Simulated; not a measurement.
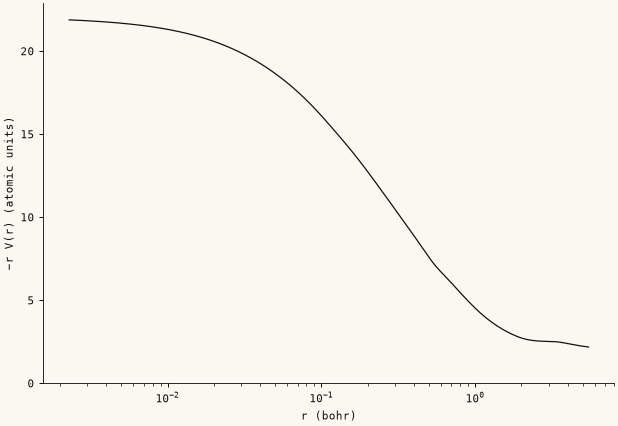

The plot shows the screened charge −r V(r) of the Kohn-Sham potential for an atom or ion. Theory: scalar-relativistic Kohn-Sham, RPBE, spin-unpolarised, spherical densities, finite nucleus (computed with the in-house radial solver).

Q: Estimate the nuclear charge and the net charge, and name the species.

Answer: The curve was computed for Ti²⁺ (Z = 22) in [Ar] 3d2. Close to the nucleus it reaches 21.9, near the nuclear charge 22; inside the finite nucleus, left of the plot, it would fall to zero. It falls through 12, midway between the nuclear and the ionic charge, at r = 0.23 bohr, and stands at 2.17 at the end of the plot (r = 5.5 bohr); the net charge is +2. The exact potential would level off one unit above the net charge. The configuration can't be read off this curve.

Cost: the run behind this took 0.09 s on one thread of Arm Neoverse N1. The host was shared with other jobs, which can slow a run.
